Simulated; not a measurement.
# NH₃S (triplet): one geometry, many settings at distance N1–H4 along a hydrogen transfer = 1.012 Å

Aim: run NH₃S (triplet) at one geometry under a spread of methods and options, and see what each costs and gives.

The runs use an electronic-structure code, Gaussian basis; the settings change from run to run.

7 further runs of the same task are left out: 7 that didn't finish.

## 1. What is computed

The geometry derives from fragments relaxed apart (PBE0/def2-TZVP) and kept rigid, so it is no stationary point. A hydrogen atom is moved between rigid fragments.

5 atoms, charge 0, spin multiplicity 3.

Atoms are counted from 1 here; the program's logs count them from 0.

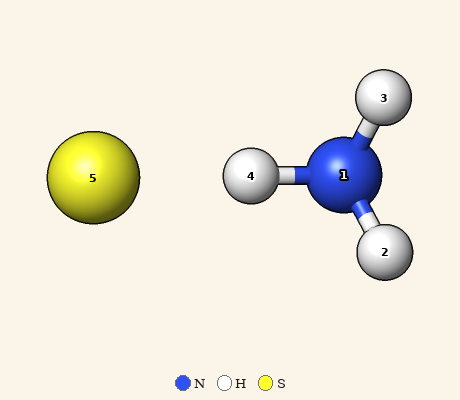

The geometry (nitrogen blue, hydrogen white, sulfur yellow); atoms are numbered from 1 in the order of the file.

## 2. CISDT/STO-3G

File in.yaml:

```yaml
crystal:
  periodic: [false, false, false]
  atoms:
    - {symbol: N, position_ang: [-1.792889, -0.011611, -0.018072]}
    - {symbol: H, position_ang: [-2.090168, 0.956222, -0.018071]}
    - {symbol: H, position_ang: [-2.090168, -0.413910, 0.862188]}
    - {symbol: H, position_ang: [-0.780428, -0.011611, -0.018072]}
    - {symbol: S, position_ang: [0.939111, -0.011610, -0.018072]}
basis:
  gaussian: {orbitals: STO-3G}
magnetization: {spin_polarized: false, initial_magnetization: 2}
correlation: {active_space: {ras: {orbitals: [6, 2, 3], electrons: 14, max_holes: 3, max_particles: 3}, fixed_orbitals: true}}
scf: {lower_state_search: full}
output: {forces: true}
```

The run is started by

```sh
$ dft run in.yaml --threads 1 --pin off --events-out ev --progress --plain --max-ram 2393MiB
```

The program printed:

```text
Functional definition: HF
  name "HF"
  cite "Fock, Z. Phys. 61, 126 (1930) doi:10.1007/BF01340294"
  parent pbe
  exchange = exact_x
  correlation = 0
196 factors; integrals over basis functions are off by at most 2.4e-5 eV
mean field evaluation 1: about -12204.9023 eV, gradient 1.0e1 eV
mean field evaluation 2: about -12204.9521 eV, gradient 1.0e1 eV
mean field evaluation 4: about -12205.8722 eV, gradient 9.0e-1 eV
mean field evaluation 8: about -12205.8773 eV, gradient 8.1e-5 eV
mean field evaluation 16: about -12205.8702 eV, gradient 4.2e-4 eV
mean field evaluation 32: about -12205.8708 eV, gradient 3.1e-2 eV
mean field evaluation 64: about -12205.8691 eV, gradient 2.1e-2 eV
mean field evaluation 96: about -12205.8702 eV, gradient 2.4e-3 eV
mean field evaluation 128: about -12205.8203 eV, gradient 4.6e-2 eV
mean field evaluation 160: about -12205.8703 eV, gradient 2.5e-2 eV
mean field evaluation 192: about -12162.6326 eV, gradient 4.3e1 eV
mean field evaluation 224: about -12205.7563 eV, gradient 1.7e-1 eV
mean field evaluation 256: about -12205.8226 eV, gradient 5.0e-2 eV
mean field -12205.87728657 eV, -448.5577168407 hartree, gradient 1.5e-6 eV, S^2 2.000000; 16 other end points of the search recorded, 0 dependent functions left out
reference -12205.87728657 eV, -448.5577168407 hartree; 14, 12 occupied and 3, 5 virtual orbitals, 196 factors
state -12207.67444326 eV, -448.6237611308 hartree
the calculation of the forces begins
Total energy: -12207.67444326 eV, -448.6237611308 hartree
Atom 0 at    -1.792889    -0.011611    -0.018072 Å, force    -2.606158    -1.706885    -2.656783 eV/Å
Atom 1 at    -2.090168     0.956222    -0.018071 Å, force    -0.508979     2.116497     0.343771 eV/Å
Atom 2 at    -2.090168    -0.413910     0.862188 Å, force    -0.508978    -0.567100     2.067883 eV/Å
Atom 3 at    -0.780428    -0.011611    -0.018072 Å, force     1.091084     0.149748     0.233083 eV/Å
Atom 4 at     0.939111    -0.011610    -0.018072 Å, force     2.533031     0.007740     0.012047 eV/Å
Dipole moment:     0.180489     0.174094     0.270979 e Å
```

Run time: 0.54 s. Hardware: 1 thread of Arm Neoverse V2, shared host.

From the report: 9,671 determinants.

## 3. MP2 on ROHF/6-31G*

in.yaml: that of step 2 with these lines changed.

```diff
@@ -9,6 +9,5 @@
 basis:
-  gaussian: {orbitals: STO-3G}
+  gaussian: {orbitals: "6-31G*"}
 magnetization: {spin_polarized: false, initial_magnetization: 2}
-correlation: {active_space: {ras: {orbitals: [6, 2, 3], electrons: 14, max_holes: 3, max_particles: 3}, fixed_orbitals: true}}
-scf: {lower_state_search: full}
-output: {forces: true}
+correlation: {method: mp2, electrons: outside_noble_gas}
+accuracy: high
```

Same command.

The program printed:

```text
Functional definition: HF
  name "HF"
  cite "Fock, Z. Phys. 61, 126 (1930) doi:10.1007/BF01340294"
  parent pbe
  exchange = exact_x
  correlation = 0
744 factors; integrals over basis functions are off by at most 4.0e-9 eV
mean field evaluation 1: about -12341.9463 eV, gradient 2.4e1 eV
mean field evaluation 2: about -12341.9481 eV, gradient 2.4e1 eV
mean field evaluation 4: about -12343.5285 eV, gradient 3.6e0 eV
mean field evaluation 8: about -12343.5965 eV, gradient 1.3e-3 eV
mean field evaluation 16: about -12341.9415 eV, gradient 3.7e0 eV
mean field evaluation 32: about -12343.5575 eV, gradient 1.5e0 eV
mean field evaluation 64: about -12343.5856 eV, gradient 2.0e-1 eV
mean field evaluation 96: about -12343.5470 eV, gradient 1.7e-3 eV
mean field evaluation 128: about -12343.5470 eV, gradient 1.1e-7 eV
mean field -12343.59652673 eV, -453.6188055670 hartree, gradient 1.4e-8 eV, S^2 2.000000; 12 other end points of the search recorded, 0 dependent functions left out
mean field evaluation 160: about -12343.7146 eV, gradient 8.5e-2 eV
mean field evaluation 192: about -12343.5273 eV, gradient 4.5e0 eV
6 core orbitals not correlated: weight in the atoms' cores, before any rotation towards them, 1.000 or more for the frozen orbitals, at most 0.000 for the correlated occupied ones
reference -12343.59652673 eV, -453.6188055670 hartree; 8, 6 occupied and 26, 28 virtual orbitals, 744 factors
second order -7.03934657 eV of doubles, -0.08673899 eV of singles
Total energy: -12350.72261228 eV, -453.8806843808 hartree
```

Run time: 1.6 s. Hardware: 1 thread of Arm Neoverse V2, shared host.

## 4. HF/6-31G*

in.yaml: that of step 3 with these lines changed.

```diff
@@ -11,3 +11,4 @@
 magnetization: {spin_polarized: false, initial_magnetization: 2}
-correlation: {method: mp2, electrons: outside_noble_gas}
-accuracy: high
+hamiltonian: {xc: hf}
+scf: {lower_state_search: full}
+output: {orbitals: {seedname: orbitals}}
```

Launched as before.

The program printed:

```text
Functional definition: HF
  name "HF"
  cite "Fock, Z. Phys. 61, 126 (1930) doi:10.1007/BF01340294"
  parent pbe
  exchange = exact_x
  correlation = 0
398 factors; integrals over basis functions are off by at most 6.5e-4 eV
mean field evaluation 1: about -12341.9298 eV, gradient 2.4e1 eV
mean field evaluation 2: about -12341.9446 eV, gradient 2.4e1 eV
mean field evaluation 4: about -12343.5253 eV, gradient 3.6e0 eV
mean field evaluation 8: about -12343.5957 eV, gradient 2.9e-1 eV
mean field evaluation 16: about -12343.5965 eV, gradient 1.7e-6 eV
mean field evaluation 32: about -12343.5730 eV, gradient 5.3e-2 eV
mean field evaluation 64: about -12343.2136 eV, gradient 9.9e-1 eV
mean field evaluation 96: about -12343.2155 eV, gradient 6.8e-1 eV
mean field evaluation 128: about -12343.5381 eV, gradient 1.2e-1 eV
mean field evaluation 160: about -12343.5965 eV, gradient 3.2e-2 eV
mean field evaluation 192: about -12343.2168 eV, gradient 2.9e-1 eV
mean field evaluation 224: about -12343.3132 eV, gradient 1.0e0 eV
mean field evaluation 256: about -12343.2172 eV, gradient 2.1e-1 eV
mean field evaluation 288: about -12343.3176 eV, gradient 9.9e-1 eV
mean field -12343.59651203 eV, -453.6188050268 hartree, gradient 1.8e-6 eV, S^2 2.000000; 10 other end points of the search recorded, 0 dependent functions left out
reference -12343.59651203 eV, -453.6188050268 hartree; 14, 12 occupied and 26, 28 virtual orbitals, 398 factors
Total energy: -12343.59651203 eV, -453.6188050268 hartree
```

It took 0.72 s on 1 thread of Arm Neoverse V2, shared host.

## 5. HF/cc-pVDZ

in.yaml: that of step 4 with these lines changed.

```diff
@@ -9,6 +9,5 @@
 basis:
-  gaussian: {orbitals: "6-31G*"}
+  gaussian: {orbitals: cc-pVDZ}
 magnetization: {spin_polarized: false, initial_magnetization: 2}
 hamiltonian: {xc: hf}
-scf: {lower_state_search: full}
 output: {orbitals: {seedname: orbitals}}
```

Same command.

The program printed:

```text
Functional definition: HF
  name "HF"
  cite "Fock, Z. Phys. 61, 126 (1930) doi:10.1007/BF01340294"
  parent pbe
  exchange = exact_x
  correlation = 0
458 factors; integrals over basis functions are off by at most 1.2e-3 eV
mean field evaluation 1: about -12342.7617 eV, gradient 2.5e1 eV
mean field evaluation 2: about -12342.7627 eV, gradient 2.5e1 eV
mean field evaluation 4: about -12344.4510 eV, gradient 3.5e0 eV
mean field evaluation 8: about -12344.5214 eV, gradient 1.3e-3 eV
mean field evaluation 16: about -12313.7037 eV, gradient 5.6e1 eV
mean field evaluation 32: about -12344.4736 eV, gradient 5.4e-2 eV
mean field evaluation 64: about -12341.1311 eV, gradient 1.6e1 eV
mean field evaluation 96: about -12334.1208 eV, gradient 5.7e0 eV
mean field evaluation 128: about -12342.7616 eV, gradient 2.5e1 eV
mean field -12344.52135595 eV, -453.6527924139 hartree, gradient 2.3e-6 eV, S^2 2.000000; 4 other end points of the search recorded, 0 dependent functions left out
reference -12344.52135595 eV, -453.6527924139 hartree; 14, 12 occupied and 33, 35 virtual orbitals, 458 factors
Total energy: -12344.52135595 eV, -453.6527924139 hartree
```

It took 0.6 s on 1 thread of Arm Neoverse V2, shared host.

## 6. HF/STO-3G

in.yaml: that of step 5 with these lines changed.

```diff
@@ -9,5 +9,6 @@
 basis:
-  gaussian: {orbitals: cc-pVDZ}
-magnetization: {spin_polarized: false, initial_magnetization: 2}
+  gaussian: {orbitals: STO-3G}
+magnetization: {spin_polarized: true, initial_magnetization: 2}
 hamiltonian: {xc: hf}
-output: {orbitals: {seedname: orbitals}}
+accuracy: high
+output: {forces: true, orbitals: {seedname: orbitals}}
```

Same command.

The program printed:

```text
Functional definition: HF
  name "HF"
  cite "Fock, Z. Phys. 61, 126 (1930) doi:10.1007/BF01340294"
  parent pbe
  exchange = exact_x
  correlation = 0
267 factors; integrals over basis functions are off by at most 3.5e-8 eV
mean field evaluation 1: about -12204.8481 eV, gradient 8.2e0 eV
mean field evaluation 2: about -12204.9054 eV, gradient 8.3e0 eV
mean field evaluation 4: about -12205.8680 eV, gradient 1.2e0 eV
mean field evaluation 8: about -12205.9093 eV, gradient 4.0e-5 eV
mean field evaluation 16: about -12205.9023 eV, gradient 9.2e-2 eV
mean field evaluation 32: about -12205.9023 eV, gradient 9.3e-2 eV
mean field evaluation 64: about -12205.8932 eV, gradient 4.6e-2 eV
mean field evaluation 96: about -12205.8944 eV, gradient 7.1e-2 eV
mean field evaluation 128: about -12205.9076 eV, gradient 1.2e-6 eV
mean field -12205.90756145 eV, -448.5588294221 hartree, gradient 7.4e-9 eV, S^2 2.003673; 4 other end points of the search recorded, 0 dependent functions left out
the calculation of the forces begins
reference -12205.90756145 eV, -448.5588294221 hartree; 14, 12 occupied and 3, 5 virtual orbitals, 267 factors
Total energy: -12205.90756145 eV, -448.5588294221 hartree
Atom 0 at    -1.792889    -0.011611    -0.018072 Å, force    -1.969182    -0.724458    -1.127625 eV/Å
Atom 1 at    -2.090168     0.956222    -0.018071 Å, force    -0.232267     0.862471     0.171043 eV/Å
Atom 2 at    -2.090168    -0.413910     0.862188 Å, force    -0.232266    -0.202937     0.855528 eV/Å
Atom 3 at    -0.780428    -0.011611    -0.018072 Å, force    -0.218961     0.065517     0.101978 eV/Å
Atom 4 at     0.939111    -0.011610    -0.018072 Å, force     2.652676    -0.000593    -0.000924 eV/Å
Dipole moment:     0.198167     0.177472     0.276237 e Å
```

It took 0.24 s on 1 thread of Arm Neoverse V2, shared host.

From the report: ⟨S²⟩ of the determinant 2.004 (pure triplet: 2.00).

(Part 1 of 2 ends here.)
